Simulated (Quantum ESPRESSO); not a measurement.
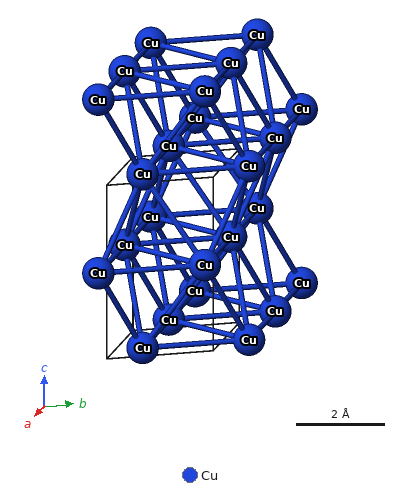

Fig. 1: The structure as given in the input (ball-and-stick view of the cell of the calculation, repeated 3 × 2 × 2, seen slightly off an axis). An atom can appear more than once, as a periodic image. Near neighbours in the periodic cell (some may lie outside the picture): Cu has 12 Cu at 2.52 to 2.53 Å.

Cu: band-structure run (part 1 of 3)

System: Cu (P6₃/mmc, 2 atoms in the cell).
Method: Kohn-Sham DFT of a periodic cell, PBEsol, GBRV 1.5 PBEsol, no spin polarisation (Quantum ESPRESSO 7.5).

The structure derives from a Materials Project entry.

**Input**
```
&CONTROL
  calculation = 'scf'
  prefix = 'pwscf'
  outdir = './tmp'
  pseudo_dir = './pseudo'
  tprnfor = .true.
  tstress = .true.
  disk_io = 'low'
/
&SYSTEM
  ibrav = 0
  celldm(1) = 8
  nat = 2
  ntyp = 1
  ecutwfc = 56
  ecutrho = 448
  nbnd = 27
  occupations = 'smearing'
  smearing = 'fd'
  degauss = 0.00367493
/
&ELECTRONS
  conv_thr = 4d-10
  electron_maxstep = 120
  mixing_beta = 0.5
/
ATOMIC_SPECIES
Cu    63.5460 cu_pbesol_v1.2.uspp.F.UPF
CELL_PARAMETERS alat
  0.5985935849060   0.0000000000000   0.0000000000000
 -0.2992967924530   0.5183972510728   0.0000000000000
  0.0000000000000   0.0000000000000   0.9714541072598
ATOMIC_POSITIONS crystal
Cu     0.6666666667    0.3333333333    0.7500000000
Cu     0.3333333333    0.6666666667    0.2500000000
K_POINTS automatic
12 12 7 0 0 0
```

**File bands.in**
```
&CONTROL
  calculation = 'bands'
  prefix = 'pwscf'
  outdir = './tmp'
  pseudo_dir = './pseudo'
  disk_io = 'low'
  verbosity = 'high'
/
&SYSTEM
  ibrav = 0
  celldm(1) = 8
  nat = 2
  ntyp = 1
  ecutwfc = 56
  ecutrho = 448
  nbnd = 27
  occupations = 'smearing'
  smearing = 'fd'
  degauss = 0.00367493
/
&ELECTRONS
  conv_thr = 1d-08
  electron_maxstep = 120
  mixing_beta = 0.5
  diago_full_acc = .true.
  startingwfc = 'random'
/
ATOMIC_SPECIES
Cu    63.5460 cu_pbesol_v1.2.uspp.F.UPF
CELL_PARAMETERS alat
  0.5985935849060   0.0000000000000   0.0000000000000
 -0.2992967924530   0.5183972510728   0.0000000000000
  0.0000000000000   0.0000000000000   0.9714541072598
ATOMIC_POSITIONS crystal
Cu     0.6666666667    0.3333333333    0.7500000000
Cu     0.3333333333    0.6666666667    0.2500000000
K_POINTS crystal
60
 0.0000000000  0.0000000000  0.0000000000 1
 0.0714285714  0.0000000000  0.0000000000 1
 0.1428571429  0.0000000000  0.0000000000 1
 0.2142857143  0.0000000000  0.0000000000 1
 0.2857142857  0.0000000000  0.0000000000 1
 0.3571428571  0.0000000000  0.0000000000 1
 0.4285714286  0.0000000000  0.0000000000 1
 0.5000000000  0.0000000000  0.0000000000 1
 0.4583333333  0.0833333333  0.0000000000 1
 0.4166666667  0.1666666667  0.0000000000 1
 0.3750000000  0.2500000000  0.0000000000 1
 0.3333333333  0.3333333333  0.0000000000 1
 0.2962962963  0.2962962963  0.0000000000 1
 0.2592592593  0.2592592593  0.0000000000 1
 0.2222222222  0.2222222222  0.0000000000 1
 0.1851851852  0.1851851852  0.0000000000 1
 0.1481481481  0.1481481481  0.0000000000 1
 0.1111111111  0.1111111111  0.0000000000 1
 0.0740740741  0.0740740741  0.0000000000 1
 0.0370370370  0.0370370370  0.0000000000 1
 0.0000000000  0.0000000000  0.0000000000 1
 0.0000000000  0.0000000000  0.1250000000 1
 0.0000000000  0.0000000000  0.2500000000 1
 0.0000000000  0.0000000000  0.3750000000 1
 0.0000000000  0.0000000000  0.5000000000 1
 0.0625000000  0.0000000000  0.5000000000 1
 0.1250000000  0.0000000000  0.5000000000 1
 0.1875000000  0.0000000000  0.5000000000 1
 0.2500000000  0.0000000000  0.5000000000 1
 0.3125000000  0.0000000000  0.5000000000 1
 0.3750000000  0.0000000000  0.5000000000 1
 0.4375000000  0.0000000000  0.5000000000 1
 0.5000000000  0.0000000000  0.5000000000 1
 0.4666666667  0.0666666667  0.5000000000 1
 0.4333333333  0.1333333333  0.5000000000 1
 0.4000000000  0.2000000000  0.5000000000 1
 0.3666666667  0.2666666667  0.5000000000 1
 0.3333333333  0.3333333333  0.5000000000 1
 0.3030303030  0.3030303030  0.5000000000 1
 0.2727272727  0.2727272727  0.5000000000 1
 0.2424242424  0.2424242424  0.5000000000 1
 0.2121212121  0.2121212121  0.5000000000 1
 0.1818181818  0.1818181818  0.5000000000 1
 0.1515151515  0.1515151515  0.5000000000 1
 0.1212121212  0.1212121212  0.5000000000 1
 0.0909090909  0.0909090909  0.5000000000 1
 0.0606060606  0.0606060606  0.5000000000 1
 0.0303030303  0.0303030303  0.5000000000 1
 0.0000000000  0.0000000000  0.5000000000 1
 0.5000000000  0.0000000000  0.5000000000 1
 0.5000000000  0.0000000000  0.4000000000 1
 0.5000000000  0.0000000000  0.3000000000 1
 0.5000000000  0.0000000000  0.2000000000 1
 0.5000000000  0.0000000000  0.1000000000 1
 0.5000000000  0.0000000000  0.0000000000 1
 0.3333333333  0.3333333333  0.0000000000 1
 0.3333333333  0.3333333333  0.1250000000 1
 0.3333333333  0.3333333333  0.2500000000 1
 0.3333333333  0.3333333333  0.3750000000 1
 0.3333333333  0.3333333333  0.5000000000 1
```

Run on 2 threads of Arm Neoverse V2, 24 GiB of memory available, shared host.

Run as:
```bash
OMP_NUM_THREADS=1 mpirun -n 2 pw.x -nk 2 -in pw.in > pw.out
OMP_NUM_THREADS=1 mpirun -n 2 pw.x -nk 2 -in bands.in > bands.out
```

**Output**
```
This program is part of the open-source Quantum ESPRESSO suite
     for quantum simulation of materials; please cite
         "P. Giannozzi et al., J. Phys.:Condens. Matter 21 395502 (2009);
         "P. Giannozzi et al., J. Phys.:Condens. Matter 29 465901 (2017);
         "P. Giannozzi et al., J. Chem. Phys. 152 154105 (2020);
          URL
     in publications or presentations arising from this work. More details at

     Message from routine setup:
     using ibrav=0 with symmetry is DISCOURAGED, use correct ibrav instead

     K-points division:     npool     =       2
     Subspace diagonalization in iterative solution of the eigenvalue problem:
     a serial algorithm will be used

     G-vector sticks info
     --------------------
     sticks:   dense  smooth     PW     G-vecs:    dense   smooth      PW
     Sum         703     361    109                24731     8761    1545

     Using Slab Decomposition

     bravais-lattice index     =            0
     lattice parameter (alat)  =       8.0000  a.u.
     unit-cell volume          =     154.3430 (a.u.)^3
     number of atoms/cell      =            2
     number of atomic types    =            1
     number of electrons       =        38.00
     number of Kohn-Sham states=           27
     kinetic-energy cutoff     =      56.0000  Ry
     charge density cutoff     =     448.0000  Ry
     scf convergence threshold =      4.0E-10
     mixing beta               =       0.5000
     number of iterations used =            8  plain     mixing
     Exchange-correlation= SLA  PW   PSX  PSC
                           (   1   4  10   8   0   0   0)

     celldm(1)=   8.000000  celldm(2)=   0.000000  celldm(3)=   0.000000
     celldm(4)=   0.000000  celldm(5)=   0.000000  celldm(6)=   0.000000

     crystal axes: (cart. coord. in units of alat)
               a(1) = (   0.598594   0.000000   0.000000 )
               a(2) = (  -0.299297   0.518397   0.000000 )
               a(3) = (   0.000000   0.000000   0.971454 )

     reciprocal axes: (cart. coord. in units 2 pi/alat)
               b(1) = (  1.670583  0.964511 -0.000000 )
               b(2) = (  0.000000  1.929023  0.000000 )
               b(3) = (  0.000000 -0.000000  1.029385 )

     PseudoPot. # 1 for Cu read from file:
     cu_pbesol_v1.2.uspp.F.UPF
     Pseudo is Ultrasoft + core correction, Zval = 19.0
     Generated by new atomic code, or converted to UPF format
     Using radial grid of  867 points,  6 beta functions with:
                l(1) =   0
                l(2) =   0
                l(3) =   1
                l(4) =   1
                l(5) =   2
                l(6) =   2
     Q(r) pseudized with  8 coefficients,  rinner =    1.150   1.150   1.150
                                                       1.150   1.150

     atomic species   valence    mass     pseudopotential
     Cu               19.00    63.54600     Cu( 1.00)

     24 Sym. Ops., with inversion, found (12 have fractional translation)

   Cartesian axes

     site n.     atom                  positions (alat units)
         1        Cu     tau(   1) = (   0.2992968   0.1727991   0.7285906  )
         2        Cu     tau(   2) = (  -0.0000000   0.3455982   0.2428635  )

     number of k points=    76  Fermi-Dirac smearing, width (Ry)=  0.0037
                       cart. coord. in units 2pi/alat
        k(    1) = (   0.0000000   0.0000000   0.0000000), wk =   0.0019841
        k(    2) = (   0.0000000   0.0000000   0.1470550), wk =   0.0039683
        k(    3) = (   0.0000000   0.0000000   0.2941099), wk =   0.0039683
        k(    4) = (   0.0000000   0.0000000   0.4411649), wk =   0.0039683
        k(    5) = (   0.0000000   0.1607519   0.0000000), wk =   0.0119048
        k(    6) = (   0.0000000   0.1607519   0.1470550), wk =   0.0238095
        k(    7) = (   0.0000000   0.1607519   0.2941099), wk =   0.0238095
        k(    8) = (   0.0000000   0.1607519   0.4411649), wk =   0.0238095
        k(    9) = (   0.0000000   0.3215038   0.0000000), wk =   0.0119048
        k(   10) = (   0.0000000   0.3215038   0.1470550), wk =   0.0238095
        k(   11) = (   0.0000000   0.3215038   0.2941099), wk =   0.0238095
        k(   12) = (   0.0000000   0.3215038   0.4411649), wk =   0.0238095
        k(   13) = (   0.0000000   0.4822556   0.0000000), wk =   0.0119048
        k(   14) = (   0.0000000   0.4822556   0.1470550), wk =   0.0238095
        k(   15) = (   0.0000000   0.4822556   0.2941099), wk =   0.0238095
        k(   16) = (   0.0000000   0.4822556   0.4411649), wk =   0.0238095
        k(   17) = (   0.0000000   0.6430075   0.0000000), wk =   0.0119048
        k(   18) = (   0.0000000   0.6430075   0.1470550), wk =   0.0238095
        k(   19) = (   0.0000000   0.6430075   0.2941099), wk =   0.0238095
        k(   20) = (   0.0000000   0.6430075   0.4411649), wk =   0.0238095
        k(   21) = (   0.0000000   0.8037594   0.0000000), wk =   0.0119048
        k(   22) = (   0.0000000   0.8037594   0.1470550), wk =   0.0238095
        k(   23) = (   0.0000000   0.8037594   0.2941099), wk =   0.0238095
        k(   24) = (   0.0000000   0.8037594   0.4411649), wk =   0.0238095
        k(   25) = (   0.0000000  -0.9645113   0.0000000), wk =   0.0059524
        k(   26) = (   0.0000000  -0.9645113   0.1470550), wk =   0.0119048
        k(   27) = (   0.0000000  -0.9645113   0.2941099), wk =   0.0119048
        k(   28) = (   0.0000000  -0.9645113   0.4411649), wk =   0.0119048
        k(   29) = (   0.1392152   0.2411278   0.0000000), wk =   0.0119048
        k(   30) = (   0.1392152   0.2411278   0.1470550), wk =   0.0238095
        k(   31) = (   0.1392152   0.2411278   0.2941099), wk =   0.0238095
        k(   32) = (   0.1392152   0.2411278   0.4411649), wk =   0.0238095
        k(   33) = (   0.1392152   0.4018797   0.0000000), wk =   0.0238095
        k(   34) = (   0.1392152   0.4018797   0.1470550), wk =   0.0476190
        k(   35) = (   0.1392152   0.4018797   0.2941099), wk =   0.0476190
        k(   36) = (   0.1392152   0.4018797   0.4411649), wk =   0.0476190
        k(   37) = (   0.1392152   0.5626316   0.0000000), wk =   0.0238095
        k(   38) = (   0.1392152   0.5626316   0.1470550), wk =   0.0476190
        k(   39) = (   0.1392152   0.5626316   0.2941099), wk =   0.0476190
        k(   40) = (   0.1392152   0.5626316   0.4411649), wk =   0.0476190
        k(   41) = (   0.1392152   0.7233835   0.0000000), wk =   0.0238095
        k(   42) = (   0.1392152   0.7233835   0.1470550), wk =   0.0476190
        k(   43) = (   0.1392152   0.7233835   0.2941099), wk =   0.0476190
        k(   44) = (   0.1392152   0.7233835   0.4411649), wk =   0.0476190
        k(   45) = (   0.1392152   0.8841353   0.0000000), wk =   0.0238095
        k(   46) = (   0.1392152   0.8841353   0.1470550), wk =   0.0476190
        k(   47) = (   0.1392152   0.8841353   0.2941099), wk =   0.0476190
        k(   48) = (   0.1392152   0.8841353   0.4411649), wk =   0.0476190
        k(   49) = (   0.2784304   0.4822556   0.0000000), wk =   0.0119048
        k(   50) = (   0.2784304   0.4822556   0.1470550), wk =   0.0238095
        k(   51) = (   0.2784304   0.4822556   0.2941099), wk =   0.0238095
        k(   52) = (   0.2784304   0.4822556   0.4411649), wk =   0.0238095
        k(   53) = (   0.2784304   0.6430075   0.0000000), wk =   0.0238095
        k(   54) = (   0.2784304   0.6430075   0.1470550), wk =   0.0476190
        k(   55) = (   0.2784304   0.6430075   0.2941099), wk =   0.0476190
        k(   56) = (   0.2784304   0.6430075   0.4411649), wk =   0.0476190
        k(   57) = (   0.2784304   0.8037594   0.0000000), wk =   0.0238095
        k(   58) = (   0.2784304   0.8037594   0.1470550), wk =   0.0476190
        k(   59) = (   0.2784304   0.8037594   0.2941099), wk =   0.0476190
        k(   60) = (   0.2784304   0.8037594   0.4411649), wk =   0.0476190
        k(   61) = (   0.2784304   0.9645113   0.0000000), wk =   0.0119048
        k(   62) = (   0.2784304   0.9645113   0.1470550), wk =   0.0238095
        k(   63) = (   0.2784304   0.9645113   0.2941099), wk =   0.0238095
        k(   64) = (   0.2784304   0.9645113   0.4411649), wk =   0.0238095
        k(   65) = (   0.4176456   0.7233835   0.0000000), wk =   0.0119048
        k(   66) = (   0.4176456   0.7233835   0.1470550), wk =   0.0238095
        k(   67) = (   0.4176456   0.7233835   0.2941099), wk =   0.0238095
        k(   68) = (   0.4176456   0.7233835   0.4411649), wk =   0.0238095
        k(   69) = (   0.4176456   0.8841353   0.0000000), wk =   0.0238095
        k(   70) = (   0.4176456   0.8841353   0.1470550), wk =   0.0476190
        k(   71) = (   0.4176456   0.8841353   0.2941099), wk =   0.0476190
        k(   72) = (   0.4176456   0.8841353   0.4411649), wk =   0.0476190
        k(   73) = (   0.5568609   0.9645113   0.0000000), wk =   0.0039683
        k(   74) = (   0.5568609   0.9645113   0.1470550), wk =   0.0079365
        k(   75) = (   0.5568609   0.9645113   0.2941099), wk =   0.0079365
        k(   76) = (   0.5568609   0.9645113   0.4411649), wk =   0.0079365

     Dense  grid:    24731 G-vectors     FFT dimensions: (  36,  36,  54)

     Smooth grid:     8761 G-vectors     FFT dimensions: (  24,  24,  40)

     Check: negative core charge=   -0.000002

     Initial potential from superposition of free atoms

     starting charge      36.0000, renormalised to      38.0000
     Starting wfcs are   26 randomized atomic wfcs +    1 random wfcs

     Self-consistent Calculation

     iteration #  1     ecut=    56.00 Ry     beta= 0.50
     Davidson diagonalization with overlap
     ethr =  1.00E-02,  avg # of iterations =  5.4

     total energy              =    -801.89551629 Ry
     estimated scf accuracy    <      10.35332669 Ry

     iteration #  2     ecut=    56.00 Ry     beta= 0.50
     Davidson diagonalization with overlap
     ethr =  1.00E-02,  avg # of iterations =  3.0

     total energy              =    -805.86653283 Ry
     estimated scf accuracy    <      11.09221633 Ry

     iteration #  3     ecut=    56.00 Ry     beta= 0.50
     Davidson diagonalization with overlap
     ethr =  1.00E-02,  avg # of iterations =  2.0

     total energy              =    -807.03804808 Ry
     estimated scf accuracy    <       0.50211242 Ry

     iteration #  4     ecut=    56.00 Ry     beta= 0.50
     Davidson diagonalization with overlap
     ethr =  1.32E-03,  avg # of iterations =  1.2

     total energy              =    -807.10111760 Ry
     estimated scf accuracy    <       0.17473706 Ry

     iteration #  5     ecut=    56.00 Ry     beta= 0.50
     Davidson diagonalization with overlap
     ethr =  4.60E-04,  avg # of iterations =  1.5

     total energy              =    -806.96356278 Ry
     estimated scf accuracy    <       0.47672739 Ry

     iteration #  6     ecut=    56.00 Ry     beta= 0.50
     Davidson diagonalization with overlap
     ethr =  4.60E-04,  avg # of iterations =  2.0

     total energy              =    -807.02315657 Ry
     estimated scf accuracy    <       0.00702509 Ry

     iteration #  7     ecut=    56.00 Ry     beta= 0.50
     Davidson diagonalization with overlap
     ethr =  1.85E-05,  avg # of iterations =  3.3

     total energy              =    -807.02377557 Ry
     estimated scf accuracy    <       0.00233716 Ry

     iteration #  8     ecut=    56.00 Ry     beta= 0.50
     Davidson diagonalization with overlap
     ethr =  6.15E-06,  avg # of iterations =  2.4
```

Run time: the PBEsol band structure behind this (2 atoms in its input) took 45 s (wall time) on 2 MPI ranks of Arm Neoverse V2. The machine was shared with other jobs.
